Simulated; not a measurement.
# CuPt: ground state by frozen-core PAW

What does frozen-core PAW give for the pressure and electronic structure of CuPt? These runs are one point of a series: spin-orbit coupling on, functional pbe.

Computed with an electronic-structure code (DFT, PBE, PAW with the program's default frozen-core files, fully relativistic files with spin-orbit coupling, unless a step's input says otherwise).

## Step 1: The system as given

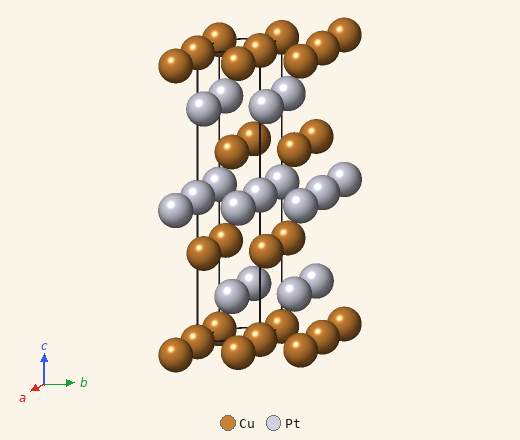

Start, viewed slightly off an axis; copper orange, platinum light grey. 2×2×1 cells are drawn. Atoms on the faces are drawn again on the opposite ones. The cell drawn here is the conventional one, which holds 3 of the cells typed in the input.

Structure file:

```cif
data_structure
_symmetry_space_group_name_H-M 'R-3m:H'
_symmetry_Int_Tables_number 166
_cell_length_a 2.7246
_cell_length_b 2.7246
_cell_length_c 12.7334
_cell_angle_alpha 90.000
_cell_angle_beta 90.000
_cell_angle_gamma 120.000
_cell_volume 81.86
loop_
_atom_site_label
_atom_site_type_symbol
_atom_site_symmetry_multiplicity
_atom_site_Wyckoff_symbol
_atom_site_fract_x
_atom_site_fract_y
_atom_site_fract_z
_atom_site_occupancy
Cu1 Cu 3 a 0.00000 0.00000 0.00000 1
Pt1 Pt 3 b 0.66667 0.33333 0.83333 1
```

The file gives the conventional cell by its symmetry; the runs use the cell typed in the input.

The cell is one relaxed in the Materials Project, used as it stands.

Atoms are numbered in the order of the input: Cu1, Pt2.

## Step 2: Frozen-core PAW

input.yaml reads:

```yaml
crystal:
  lattice:
    - [1.3622969706, 0.7865225227, 4.24445499]
    - [-1.3622969706, 0.7865225227, 4.24445499]
    - [0.0, -1.5730450454, 4.24445499]
  atoms:
    - { symbol: Cu, position: [0.0, 0.0, 0.0] }
    - { symbol: Pt, position: [0.5, 0.5, 0.5] }
kpoints:
  mp_grid: { grid: [17, 17, 17] }
  band_path:
    path:
      - [0.0, 0.0, 0.0]
      - [0.5, 0.5, 0.5]
      - [0.8104411507, 0.1895588493, 0.5]
      - [0.5, -0.1895588493, 0.1895588493]
      - [0.5, 0.0, 0.0]
      - [0.0, 0.0, 0.0]
      - [0.3447794247, -0.3447794247, 0.0]
      - [0.6552205753, 0.0, 0.3447794247]
      - [0.5, 0.0, 0.5]
    npoints: 5
scf:
  occupations: { method: fermi_dirac, width: 0.08 }
hamiltonian:
  xc: pbe
  pseudopotentials: { kind: paw_fr }
output:
  forces: true
  stress: true
  eigenvalues: true
  efg: { contact_densities: true }
magnetization:
  noncollinear: true
  spin_orbit: true
```

Run with:

```
$ dft run input.yaml --threads 1 --pin off --max-ram 2048MiB --backend cpu --events-out ev --progress --plain --runs-dir out
```

The log of the run:

```text
basis.fft_grid_basis auto: the FFT boxes are laid along the combinations [[1, 0, -1], [0, 1, -1], [0, 0, 1]] of the cell's own vectors, 2.725, 2.725 and 4.527 Å long. The dense box has 20×20×32 points. Along the cell's own vectors, as sized, it would have 32×32×32, 2.56 times as many. Of the 12 symmetry operations that the crystal satisfies within crystal.symmetry.tolerance (time reversal apart; of a slab, those that keep its plane) the dense box along the cell's own vectors carries 12, and the one as laid loses 8 of those. basis.fft_grid_basis: typed keeps the cell's own vectors: state it where this run's energies or levels are differenced outside the engine with another run's, or held beside a run that keeps those vectors.
Engine: dft
Pseudopotentials: kind: paw_fr
Pseudopotential: Cu, paw_fr, valence charge 19, recommended cutoff 420 eV (normal)#standard-fr
Pseudopotential: Pt, paw_fr, valence charge 18, recommended cutoff 420 eV (normal)#standard-fr
Functional definition: PBE
  parameter kappa = 0.804
  parameter beta = 0.06672455060314922
  exchange = pbe_x(kappa = kappa, mu = beta*pi^2/3)
  correlation = pbe_c(beta = beta)
non-collinear run that drives no moment, with spin-orbit: no starting moment large enough to seed its density (crystal.atoms[].spin), no starting occupations that ask for one, no magnetisation constraint and no magnetic field, so the semilocal B_xc is pinned to zero
Crystal: 2 atoms, lattice volume = 27.287 Å³
Basis set: ecut = 420 eV, 537 PW (Γ), FFT grids on a1−a3, a2−a3, a3, exchange–correlation on 40×40×64 points (8 copies of the dense FFT grid, shifted against one another)
Bands: 46, of which v1, the nominal top of the filled ones, is band 37 counted from 1 (36 counted from 0)
Symmetry: 12 space group operations + 12 with time reversal
Magnetic group: BNS 166.98 (UNI 1328), of the structure as read, at distance tolerance 3.0e-5 Å
k-points: 489 of 4913
Projection manifold: j_resolved (fully-relativistic pseudo-atomic orbitals)
Non-local potential: Cu, projectors of the file, l = 0: 3, l = 1: 4, l = 2: 6, l = 3: 2
Non-local potential: Pt, projectors of the file, l = 0: 3, l = 1: 4, l = 2: 4, l = 3: 2
PAW form: soft (Blöchl's): semilocal exchange-correlation on the pseudo side does not see the compensation charge
PAW one-centre angular grid: Cu, 590 points (default); XC on 64 Gauss nodes
PAW one-centre angular grid: Pt, 590 points (default); XC on 64 Gauss nodes
Initial density: superposition of atomic densities (chi_scale 0.1, normalization cell, long waves kept (reshape's long-wave potential 0.00 eV rms))
Initial wavefunctions: pseudopotential atomic-orbital guess
Functional: x = pbe(κ = 0.804, μ = 0.2195149727645171), c = pbe(β = 0.06672455060314922)
SCF iter   1: F=—  HF=-19185.077070 eV  |F-HF|=—  |Δ(HF+E_count)|=         —  Δρ=1.34e-1  dr2=7.91e0  dr2_m=0.00e0 (ungated)  ethr=3.10e-3  |M|=0.00e0 ∫|m|=0.00e0 μB  |m|>n=0.0e0 m-floor=0.0e0 τ_xc=0.0e0  β_m=0.30  ⟨swp⟩=6.9  Hψ=50432  notcnv=0  defer=220
preconditioner: auto → Kerker (q_TF=auto, 2.870 Å⁻¹)  [metal: Δε(μ)=0.008 eV  Ē_g=10.627 eV  σ=0.080 eV  W_gap=0.02  n_scr=14 (ndim 8)  ℏωp=32.6 eV  f_vac=0.000  D(μ)=0.92/eV (n_scr^D=2)]
spin=Noncollinear: Kerker preconditioning applied to the charge; magnetization (m_x, m_y, m_z) channels mix plain (no charge-response kernel on spin).
SCF iter   2: F=—  HF=-19184.012520 eV  |F-HF|=—  |Δ(HF+E_count)|=    1.06e0  Δρ=8.18e-2  dr2=2.61e0  dr2_m=0.00e0 (ungated)  ethr=3.10e-3  |M|=0.00e0 ∫|m|=0.00e0 μB  |m|>n=0.0e0 m-floor=0.0e0 τ_xc=0.0e0  β_m=0.48  ⟨swp⟩=2.3  Hψ=17725  notcnv=0  defer=1260
SCF iter   3: F=—  HF=-19183.565141 eV  |F-HF|=—  |Δ(HF+E_count)|=   4.47e-1  Δρ=3.28e-2  dr2=2.68e-1  dr2_m=0.00e0 (ungated)  ethr=3.10e-3  |M|=0.00e0 ∫|m|=0.00e0 μB  |m|>n=0.0e0 m-floor=0.0e0 τ_xc=0.0e0  β_m=0.42  ⟨swp⟩=2.2  Hψ=18179  notcnv=0  defer=1268
SCF iter   4: F=—  HF=-19183.506839 eV  |F-HF|=—  |Δ(HF+E_count)|=   5.83e-2  Δρ=2.54e-2  dr2=1.20e-1  dr2_m=0.00e0 (ungated)  ethr=7.24e-4  |M|=0.00e0 ∫|m|=0.00e0 μB  |m|>n=0.0e0 m-floor=0.0e0 τ_xc=0.0e0  β_m=0.63  ⟨swp⟩=2.1  Hψ=17515  notcnv=0  defer=1338
SCF iter   5: F=—  HF=-19183.497016 eV  |F-HF|=—  |Δ(HF+E_count)|=   9.82e-3  Δρ=7.63e-3  dr2=2.38e-2  dr2_m=0.00e0 (ungated)  ethr=3.23e-4  |M|=0.00e0 ∫|m|=0.00e0 μB  |m|>n=0.0e0 m-floor=0.0e0 τ_xc=0.0e0  β_m=0.67  ⟨swp⟩=2.4  Hψ=16937  notcnv=0  defer=1352
SCF iter   6: F=—  HF=-19183.496119 eV  |F-HF|=—  |Δ(HF+E_count)|=   8.98e-4  Δρ=6.97e-3  dr2=1.43e-2  dr2_m=0.00e0 (ungated)  ethr=6.44e-5  |M|=0.00e0 ∫|m|=0.00e0 μB  |m|>n=0.0e0 m-floor=0.0e0 τ_xc=0.0e0  β_m=0.84  ⟨swp⟩=1.0  Hψ=10863  notcnv=0  defer=1352
SCF iter   7: F=—  HF=-19183.494456 eV  |F-HF|=—  |Δ(HF+E_count)|=   1.66e-3  Δρ=1.16e-3  dr2=7.20e-4  dr2_m=0.00e0 (ungated)  ethr=3.87e-5  |M|=0.00e0 ∫|m|=0.00e0 μB  |m|>n=0.0e0 m-floor=0.0e0 τ_xc=0.0e0  β_m=0.79  ⟨swp⟩=1.0  Hψ=10595  notcnv=0  defer=1352
SCF iter   8: F=—  HF=-19183.494336 eV  |F-HF|=—  |Δ(HF+E_count)|=   1.20e-4  Δρ=3.06e-4  dr2=2.00e-5  dr2_m=0.00e0 (ungated)  ethr=1.94e-6  |M|=0.00e0 ∫|m|=0.00e0 μB  |m|>n=0.0e0 m-floor=0.0e0 τ_xc=0.0e0  β_m=0.90  ⟨swp⟩=1.4  Hψ=12427  notcnv=0  defer=1346
SCF iter   9: F=—  HF=-19183.494331 eV  |F-HF|=—  |Δ(HF+E_count)|=   5.23e-6  Δρ=6.36e-5  dr2=1.18e-6  dr2_m=0.00e0 (ungated)  ethr=5.40e-8  |M|=0.00e0 ∫|m|=0.00e0 μB  |m|>n=0.0e0 m-floor=0.0e0 τ_xc=0.0e0  β_m=0.91  ⟨swp⟩=2.3  Hψ=15358  notcnv=0  defer=1346
SCF iter  10: F=-19183.494331 eV  HF=-19183.494331 eV  |F-HF|=1.44e-8  |Δ(HF+E_count)|=   1.15e-7  Δρ=1.51e-5  dr2=4.94e-8  dr2_m=0.00e0 (ungated)  ethr=2.70e-10  |M|=0.00e0 ∫|m|=0.00e0 μB  |m|>n=0.0e0 m-floor=0.0e0 τ_xc=0.0e0  ⟨swp⟩=8.8  Hψ=51590  notcnv=0
SCF 1 converged in 10 iterations: F = -19183.494331 eV  dr2 = 4.94e-8
NSCF: frozen V_eff on 41 k-points
SCF converged after 10 iterations
Magnetization: |M| = 0.0000 μB,  M = (+0.0000, +0.0000, +0.0000) μB
Absolute magnetization: 0.0000 μB (∫|m|)
  site 0: m = (+0.0000, +0.0000, +0.0000) μB, |m| = 0.0000 μB  (R = 1.09 Å)
  site 1: m = (+0.0000, +0.0000, +0.0000) μB, |m| = 0.0000 μB  (R = 1.09 Å)
Free energy (F): -19183.494331 eV
Harris-Foulkes:  -19183.494331 eV  (|F-HF|=1.44e-8)
Internal energy: -19183.478896 eV  (E = F + TS)
E sigma→0 (E₀):  -19183.486613 eV
Entropy (-TS):   -0.015435 eV (-7.718 meV/atom)
Fermi energy:    20.082588 eV
--- Per-component energies (eV) ---
  E_band       = -484.476268
  E_kinetic    = 938.120727
  E_local      = -5650.060606  (includes V_loc(G=0)·N_el)
  E_nonlocal   = 579.854171
  E_hartree    = 2403.135116
  E_xc         = -351.735259
  E_vxc        = -418.996804  (∫ρ·V_xc dr)
  E_paw        = -11145.722673  (= ΣΔE_a)
  E_vpaw       = -739.649597  (= ΣTr[D̂ρ^β])
  E_aug_tail   = 0.000425  (compensation charges beyond the density's cutoff)
  E_ewald      = -5957.070796
  E_smearing   = -0.015435  (= −TS)
  E_closure    = 0.000000  (closes the sum)
  Σ components = -19183.494331   (vs F -19183.494331, Δ=0.00e0)
--- Forces (eV/Å), atoms counted from 1 ---
  atom   1  Cu     0.00000000    -0.00000000    -0.00000000
  atom   2  Pt     0.00000000     0.00000000     0.00000000
  max |Σ_I F_I| component: 7.68e-29 eV/Å
--- Stress (GPa, compression-positive) ---
        4.289468      -0.000000       0.000000
       -0.000000       4.289468       0.000000
        0.000000      -0.000000       6.972350
  P = ⅓ Tr σ = 5.1838 GPa (51.838 kbar)
--- PAW observables at the nuclei: V_zz in 10²¹ V/m², potentials from the cell's mean, atoms counted from 1 ---
  atom   1  Cu V_zz =    -2.003319   η = 0.0000   by run symmetry: allowed
            electrostatic potential = -3768.935075 V   contact ρ = 147641.661466 e/Å³
  atom   2  Pt V_zz =    -2.027779   η = 0.0000   by run symmetry: allowed
            electrostatic potential = -16201.586410 V   contact ρ = 12210838.159448 e/Å³
--- Band table (eV; the first three rows and the last of 489) ---
  k-point 0: bands = ["-92.0908", "-92.0908", "-78.2563", "-78.2563", "-51.2187", "-51.2187", "-48.6462", "-48.6462", "-48.6003", "-48.6003", "-43.5203", "-43.5203", "-28.4987", "-28.4987", "-28.4379", "-28.4379", "10.3014", "10.3014", "13.7042", "13.7042", "15.6971", "15.6971", "16.6564", "16.6564", "17.1160", "17.1160", "17.1944", "17.1944", "17.5075", "17.5075", "18.2618", "18.2618", "18.3769", "18.3769", "19.4197", "19.4197", "19.8183", "19.8183", "19.9250", "19.9250", "25.9215", "25.9215", "35.2974", "35.2974", "38.2436", "38.2436"]
  k-point 1: bands = ["-92.0907", "-92.0907", "-78.2553", "-78.2553", "-51.2191", "-51.2191", "-48.6464", "-48.6464", "-48.6011", "-48.6011", "-43.5232", "-43.5232", "-28.5014", "-28.5014", "-28.4498", "-28.4498", "10.4273", "10.4273", "13.7902", "13.7902", "15.7002", "15.7002", "16.6677", "16.6677", "17.0851", "17.0851", "17.1966", "17.1966", "17.5206", "17.5206", "18.2402", "18.2402", "18.3721", "18.3721", "18.8185", "18.8185", "19.6489", "19.6489", "20.7745", "20.7745", "25.9505", "25.9505", "35.4712", "35.4712", "37.5877", "37.5877"]
  k-point 2: bands = ["-92.0903", "-92.0903", "-78.2525", "-78.2525", "-51.2203", "-51.2203", "-48.6469", "-48.6469", "-48.6036", "-48.6036", "-43.5315", "-43.5315", "-28.5164", "-28.5164", "-28.4762", "-28.4762", "10.7951", "10.7951", "14.0341", "14.0341", "15.6624", "15.6624", "16.7338", "16.7338", "16.9321", "16.9321", "17.2539", "17.2539", "17.5678", "17.5678", "18.0561", "18.0561", "18.2468", "18.2468", "18.4042", "18.4042", "19.5412", "19.5412", "21.7971", "21.7971", "26.0648", "26.0648", "35.2895", "35.2895", "36.4791", "36.4791"]
  k-point 488: bands = ["-92.0907", "-92.0907", "-78.2553", "-78.2553", "-51.2189", "-51.2189", "-48.6460", "-48.6460", "-48.6011", "-48.6011", "-43.5237", "-43.5237", "-28.5039", "-28.5039", "-28.4499", "-28.4499", "11.7413", "11.7413", "13.6502", "13.6502", "15.8527", "15.8527", "15.9893", "15.9893", "16.9840", "16.9840", "17.2630", "17.2630", "17.5055", "17.5055", "17.7468", "17.7468", "18.0737", "18.0737", "18.1587", "18.1587", "18.8066", "18.8066", "19.3456", "19.3456", "32.5044", "32.5044", "35.6208", "35.6208", "35.9028", "35.9028"]
```

It took 61 s on 1 thread of Intel Xeon 6975P-C (Granite Rapids), shared host; peak memory 1.3 GiB.

Result: pressure 5.18 GPa; no gap; Vzz Cu1 -2.00 (η = 0.00), Pt2 -2.03 (η = 0.00) (10²¹ V/m²).

Levels at the path's labelled points, in eV from the Fermi level:

```csv
point,band 33,band 34,band 35,band 36,band 37,band 38,band 39
Γ,-1.71,-1.71,-0.66,-0.66,-0.26,-0.26,-0.16
T,-1.99,-1.99,-1.88,-1.88,-1.38,-1.38,-0.79
H2,-1.25,-1.25,-0.59,-0.59,3.61,3.61,4.20
H0,-1.25,-1.25,-0.59,-0.59,3.61,3.61,4.20
L,-1.45,-1.45,0.36,0.36,0.81,0.81,3.33
Γ,-1.71,-1.71,-0.66,-0.66,-0.26,-0.26,-0.16
S0,-1.30,-1.30,-0.67,-0.67,3.72,3.72,3.98
S2,-1.30,-1.30,-0.67,-0.67,3.72,3.72,3.98
F,-0.70,-0.70,-0.20,-0.20,0.51,0.51,1.67
```

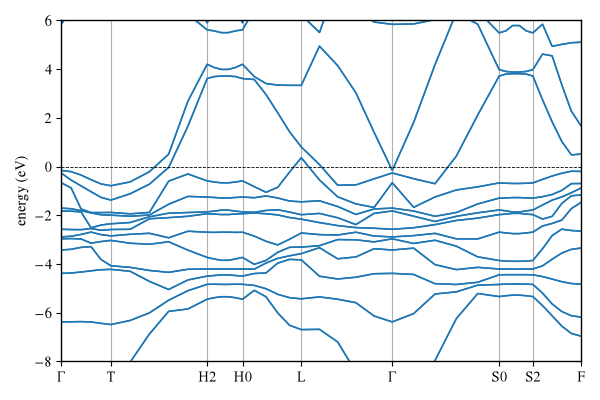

Bands along the path, counted from its Fermi level.

## Step 3: What came out

| quantity | value |
| --- | --- |
| pressure | PAW 5.18 GPa |
| gap (PAW) | none |

In words: At this geometry the cell is under compression of 5.2 GPa, so it would expand if let go. The count of 37 electrons in bands leaves a band partly filled, so there is no gap.
